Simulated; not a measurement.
**CH₃BCl₂O: a spread of methods and bases**

Aim: run CH₃BCl₂O under a spread of inputs, and see what each costs and gives.

Computed with an electronic-structure code, Gaussian basis. Level: the settings change from run to run.

## (1) The molecule

The geometry comes from an earlier relaxation with PBE0-D4 in a triple-zeta def2 set; it is a stationary point, not always the lowest conformer.

SMILES `OB(Cl)CCl`, 8 atoms, charge 0, spin multiplicity 1.

Atoms are counted from 1 here; the program's logs count them from 0.

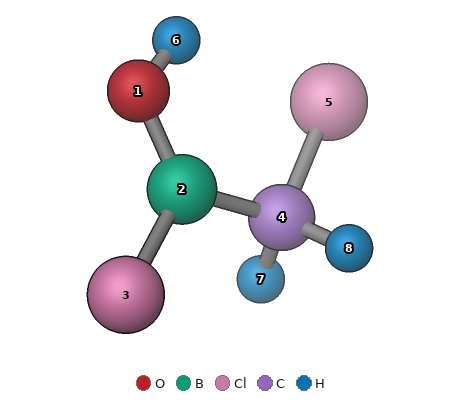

The geometry (oxygen red, boron teal, chlorine pink, carbon purple, hydrogen blue); atoms are numbered from 1 in the order of the file.

## (2) PBE0-DH/6-31G

in.yaml reads:

```yaml
crystal:
  periodic: [false, false, false]
  atoms:
    - {symbol: O, position_ang: [0.267636, 0.857529, 1.458464]}
    - {symbol: B, position_ang: [0.498396, -0.146793, 0.607501]}
    - {symbol: Cl, position_ang: [1.689895, -1.367083, 1.041718]}
    - {symbol: C, position_ang: [-0.237353, -0.309992, -0.776607]}
    - {symbol: Cl, position_ang: [-1.411471, 1.007743, -1.065886]}
    - {symbol: H, position_ang: [-0.404615, 1.458866, 1.107272]}
    - {symbol: H, position_ang: [-0.783860, -1.253188, -0.823872]}
    - {symbol: H, position_ang: [0.473572, -0.304181, -1.604289]}
basis:
  gaussian: {orbitals: 6-31G}
hamiltonian: {xc: {name: PBE0-DH}}
output: {forces: true}
```

The run is started by

```bash
$ dft run in.yaml --threads 2 --pin off --events-out ev --progress --plain --max-ram 4352MiB
```

The program printed (excerpt; [...] marks lines left out):

```text
Functional definition: PBE0-DH
  name "PBE0-DH"
  cite "Brémond & Adamo, J. Chem. Phys. 135, 024106 (2011) doi:10.1063/1.3604569"
  cite "Perdew, Burke & Ernzerhof, Phys. Rev. Lett. 77, 3865 (1996) doi:10.1103/PhysRevLett.77.3865"
[...]
704 factors; integrals over basis functions are off by at most 2.0e-4 eV
[...]
mean field -28836.98043824 eV, -1059.7394846978 hartree, gradient 2.3e-6 eV, S^2 0.000000; 0 other end points of the search recorded, 0 dependent functions left out
13 core orbitals not correlated: weight in the atoms' cores, before any rotation towards them, 1.000 or more for the frozen orbitals, at most 0.000 for the correlated occupied ones
reference -28836.98045067 eV, -1059.7394851547 hartree; 15, 15 occupied and 31, 31 virtual orbitals, 704 factors
second order -11.94651969 eV of doubles, -0.00000000 eV of singles
[...]
Total energy: -28838.47376563 eV, -1059.7943634673 hartree
Atom 0 at     0.267636     0.857529     1.458464 Å, force    -0.224623     0.388818     0.111354 eV/Å
Atom 1 at     0.498396    -0.146793     0.607501 Å, force    -0.123147    -0.388152    -0.671074 eV/Å
Atom 2 at     1.689895    -1.367083     1.041718 Å, force     0.604568    -0.619399     0.220230 eV/Å
Atom 3 at    -0.237353    -0.309992    -0.776607 Å, force     0.984854    -1.145701     0.193896 eV/Å
Atom 4 at    -1.411471     1.007743    -1.065886 Å, force    -1.070538     1.171169    -0.300579 eV/Å
Atom 5 at    -0.404615     1.458866     1.107272 Å, force    -0.225121     0.587116     0.351949 eV/Å
Atom 6 at    -0.783860    -1.253188    -0.823872 Å, force     0.063656     0.030642     0.024333 eV/Å
Atom 7 at     0.473572    -0.304181    -1.604289 Å, force    -0.009649    -0.024492     0.069893 eV/Å
Dipole moment:    -0.214836     0.023661    -0.316909 e Å
```

Wall time 3.8 s (2 threads of Arm Neoverse V1, shared host).

Largest force 1.615 eV/Å, dipole 1.84 D.

## (3) r2SCAN50/def2-mTZVPP

Set apart from the defaults: atoms shaken by 0.08 Å, the search for lower states set to full.

in.yaml reads:

```yaml
crystal:
  periodic: [false, false, false]
  atoms:
    - {symbol: O, position_ang: [0.239468, 1.028569, 1.496289]}
    - {symbol: B, position_ang: [0.575155, -0.072616, 0.622090]}
    - {symbol: Cl, position_ang: [1.666225, -1.230561, 0.956897]}
    - {symbol: C, position_ang: [-0.105513, -0.389509, -0.937506]}
    - {symbol: Cl, position_ang: [-1.317354, 1.003650, -1.046164]}
    - {symbol: H, position_ang: [-0.405536, 1.405287, 1.010816]}
    - {symbol: H, position_ang: [-0.778810, -1.332581, -0.778853]}
    - {symbol: H, position_ang: [0.442890, -0.280036, -1.660757]}
basis:
  gaussian: {orbitals: def2-mTZVPP}
hamiltonian: {xc: {name: r2SCAN50}}
scf: {lower_state_search: full}
output: {forces: true}
```

Launched as before.

The program printed (excerpt; [...] marks lines left out):

```text
Functional definition: r2SCAN50
  name "r2SCAN50"
  cite "Bursch, Neugebauer, Ehlert & Grimme, J. Chem. Phys. 156, 134105 (2022) doi:10.1063/5.0086040"
  cite "Furness, Kaplan, Ning, Perdew & Sun, J. Phys. Chem. Lett. 11, 8208 (2020) doi:10.1021/acs.jpclett.0c02405"
  cite "Furness, Kaplan, Ning, Perdew & Sun, J. Phys. Chem. Lett. 11, 9248 (2020) doi:10.1021/acs.jpclett.0c03077"
  parent r2scan
[...]
1192 factors; integrals over basis functions are off by at most 1.2e-3 eV
[...]
mean field -28852.52689604 eV, -1060.3108064845 hartree, gradient 2.1e-5 eV, S^2 0.000000; 0 other end points of the search recorded, 0 dependent functions left out
[...]
reference -28852.52690162 eV, -1060.3108066892 hartree; 28, 28 occupied and 103, 103 virtual orbitals, 1192 factors
Total energy: -28852.52690162 eV, -1060.3108066892 hartree
Atom 0 at     0.239468     1.028569     1.496289 Å, force     3.977000    -5.580859    -0.796024 eV/Å
Atom 1 at     0.575155    -0.072616     0.622090 Å, force    -2.949293     3.695003    -1.052497 eV/Å
Atom 2 at     1.666225    -1.230561     0.956897 Å, force     2.752512    -2.414254     1.526592 eV/Å
Atom 3 at    -0.105513    -0.389509    -0.937506 Å, force    -8.067048    -0.214532    11.767541 eV/Å
Atom 4 at    -1.317354     1.003650    -1.046164 Å, force    -0.007408    -0.410490    -0.609366 eV/Å
Atom 5 at    -0.405536     1.405287     1.010816 Å, force    -3.502885     2.675640    -2.030846 eV/Å
Atom 6 at    -0.778810    -1.332581    -0.778853 Å, force     1.838026     1.824436    -0.997834 eV/Å
Atom 7 at     0.442890    -0.280036    -1.660757 Å, force     5.959096     0.425056    -7.807565 eV/Å
Dipole moment:     0.068007    -0.304964    -0.223560 e Å
```

Wall time 7 s (2 threads of Arm Neoverse V1, shared host).

Largest force 14.269 eV/Å, dipole 1.85 D.

## (4) rPW86-PBE/pcseg-2

Options: unrestricted orbitals, atoms shaken by 0.03 Å, a point charge of -1.00 e beside it, the search for lower states set to off.

in.yaml reads:

```yaml
crystal:
  periodic: [false, false, false]
  atoms:
    - {symbol: O, position_ang: [0.288438, 0.896886, 1.439153]}
    - {symbol: B, position_ang: [0.489550, -0.169163, 0.596639]}
    - {symbol: Cl, position_ang: [1.685066, -1.357774, 1.052558]}
    - {symbol: C, position_ang: [-0.287906, -0.227360, -0.708488]}
    - {symbol: Cl, position_ang: [-1.393634, 0.992966, -1.086929]}
    - {symbol: H, position_ang: [-0.435488, 1.420887, 1.041270]}
    - {symbol: H, position_ang: [-0.762351, -1.265531, -0.774514]}
    - {symbol: H, position_ang: [0.466986, -0.311567, -1.596756]}
basis:
  gaussian: {orbitals: pcseg-2, point_charges: [{charge: -1.00, position_ang: [4.732, -0.739, 0.687]}]}
magnetization: {spin_polarized: true, initial_magnetization: 0}
hamiltonian: {xc: {name: rPW86-PBE}}
scf: {lower_state_search: off}
output: {forces: true}
```

The command is unchanged.

The program printed (excerpt; [...] marks lines left out):

```text
Functional definition: rPW86-PBE
  name "rPW86-PBE"
  cite "Murray, Lee & Langreth, J. Chem. Theory Comput. 5, 2754 (2009) doi:10.1021/ct900365q"
  cite "Perdew, Burke & Ernzerhof, Phys. Rev. Lett. 77, 3865 (1996) doi:10.1103/PhysRevLett.77.3865"
  parent pbe
[...]
1188 factors; their error is unknown
[...]
mean field -28888.60388161 eV, -1061.6366112501 hartree, gradient 5.7e-6 eV, S^2 0.000000; 0 other end points of the search recorded, 0 dependent functions left out
[...]
reference -28888.60399461 eV, -1061.6366154029 hartree; 28, 28 occupied and 172, 172 virtual orbitals, 1188 factors
Total energy: -28888.60399461 eV, -1061.6366154029 hartree
Atom 0 at     0.288438     0.896886     1.439153 Å, force    -0.397592    -0.076086    -0.074200 eV/Å
Atom 1 at     0.489550    -0.169163     0.596639 Å, force     1.091365     0.648158     1.756315 eV/Å
Atom 2 at     1.685066    -1.357774     1.052558 Å, force     0.001556    -0.000595    -0.217090 eV/Å
Atom 3 at    -0.287906    -0.227360    -0.708488 Å, force     2.009400    -4.141628    -2.783937 eV/Å
Atom 4 at    -1.393634     0.992966    -1.086929 Å, force    -1.935257     1.993029    -0.415223 eV/Å
Atom 5 at    -0.435488     1.420887     1.041270 Å, force     0.179169     0.239205     0.252271 eV/Å
Atom 6 at    -0.762351    -1.265531    -0.774514 Å, force     0.145671     1.159805     0.084777 eV/Å
Atom 7 at     0.466986    -0.311567    -1.596756 Å, force    -0.935274     0.235955     1.423434 eV/Å
Dipole moment:     0.234231    -0.169193    -0.208982 e Å
Checks for a lower state left out: stability, starts, cluster_reference, orbital_swaps, neighbouring_geometries, increment
```

Run time: 11 s. Hardware: 2 threads of Arm Neoverse V1, shared host.

Largest force 5.380 eV/Å, dipole 1.71 D, ⟨S²⟩ 0.000.

## (5) PBE/ANO-RCC-VTZP

This run has a point charge of 0.50 e beside it, D3(BJ) with three-body dispersion, the search for lower states set to off.

in.yaml reads:

```yaml
crystal:
  periodic: [false, false, false]
  atoms:
    - {symbol: O, position_ang: [0.267636, 0.857529, 1.458464]}
    - {symbol: B, position_ang: [0.498396, -0.146793, 0.607501]}
    - {symbol: Cl, position_ang: [1.689895, -1.367083, 1.041718]}
    - {symbol: C, position_ang: [-0.237353, -0.309992, -0.776607]}
    - {symbol: Cl, position_ang: [-1.411471, 1.007743, -1.065886]}
    - {symbol: H, position_ang: [-0.404615, 1.458866, 1.107272]}
    - {symbol: H, position_ang: [-0.783860, -1.253188, -0.823872]}
    - {symbol: H, position_ang: [0.473572, -0.304181, -1.604289]}
basis:
  gaussian: {orbitals: ANO-RCC-VTZP, point_charges: [{charge: 0.50, position_ang: [6.295, 0.575, 0.554]}]}
hamiltonian: {xc: {name: PBE}, dispersion: d3bjatm}
scf: {lower_state_search: off}
```

The command is unchanged.

The program printed (excerpt; [...] marks lines left out):

```text
Functional definition: PBE
  name "PBE"
  cite "Perdew, Burke & Ernzerhof, Phys. Rev. Lett. 77, 3865 (1996) doi:10.1103/PhysRevLett.77.3865"
  parent pbe
[...]
1526 factors; their error is unknown
[...]
mean field -28925.08855599 eV, -1062.9773983035 hartree, gradient 2.4e-6 eV, S^2 0.000000; 0 other end points of the search recorded, 0 dependent functions left out
reference -28925.08861823 eV, -1062.9774005906 hartree; 28, 28 occupied and 172, 172 virtual orbitals, 1526 factors
Total energy: -28925.27799608 eV, -1062.9843600984 hartree
Relativity: scalar
Checks for a lower state left out: stability, starts, cluster_reference, orbital_swaps, neighbouring_geometries, increment
```

It took 4.3 s on 2 threads of Arm Neoverse V1, shared host.

## (6) wB97X-V/def2-SVP

Options: coordinates scaled by 1.05, density fitting with def2-universal-jkfit, the search for lower states set to light.

in.yaml reads:

```yaml
crystal:
  periodic: [false, false, false]
  atoms:
    - {symbol: O, position_ang: [0.281018, 0.900405, 1.531387]}
    - {symbol: B, position_ang: [0.523316, -0.154133, 0.637876]}
    - {symbol: Cl, position_ang: [1.774389, -1.435437, 1.093804]}
    - {symbol: C, position_ang: [-0.249221, -0.325491, -0.815437]}
    - {symbol: Cl, position_ang: [-1.482044, 1.058130, -1.119181]}
    - {symbol: H, position_ang: [-0.424846, 1.531809, 1.162636]}
    - {symbol: H, position_ang: [-0.823053, -1.315848, -0.865065]}
    - {symbol: H, position_ang: [0.497251, -0.319390, -1.684503]}
basis:
  gaussian: {orbitals: def2-SVP, fitting: {mean_field: def2-universal-jkfit}}
hamiltonian: {xc: {name: wB97X-V}}
scf: {lower_state_search: light}
```

The command is unchanged.

The program printed (excerpt; [...] marks lines left out):

```text
Functional definition: wB97X-V
  name "wB97X-V"
  cite "Mardirossian & Head-Gordon, Phys. Chem. Chem. Phys. 16, 9904 (2014) doi:10.1039/C3CP54374A"
  cite "Becke, J. Chem. Phys. 107, 8554 (1997) doi:10.1063/1.475007"
  cite "Vydrov & Van Voorhis, J. Chem. Phys. 133, 244103 (2010) doi:10.1063/1.3521275"
[...]
      + integral(e_c_pw_opposite_spin*poly(b97_u_opposite, cos0, cos1)) + vv10(b, c)
537 factors; integrals over basis functions are off by at most 2.7e-1 eV
537 factors; integrals over basis functions are off by at most 3.4e-7 eV
[...]
mean field -28841.63192057 eV, -1059.9104235208 hartree, gradient 2.6e-5 eV, S^2 0.000000; 0 other end points of the search recorded, 0 dependent functions left out
reference -28841.63191923 eV, -1059.9104234713 hartree; 28, 28 occupied and 65, 65 virtual orbitals, 537 factors
Total energy: -28841.63191923 eV, -1059.9104234713 hartree
```

It took 4.8 s on 2 threads of Arm Neoverse V1, shared host.

(Part 1 of 2 ends here.)
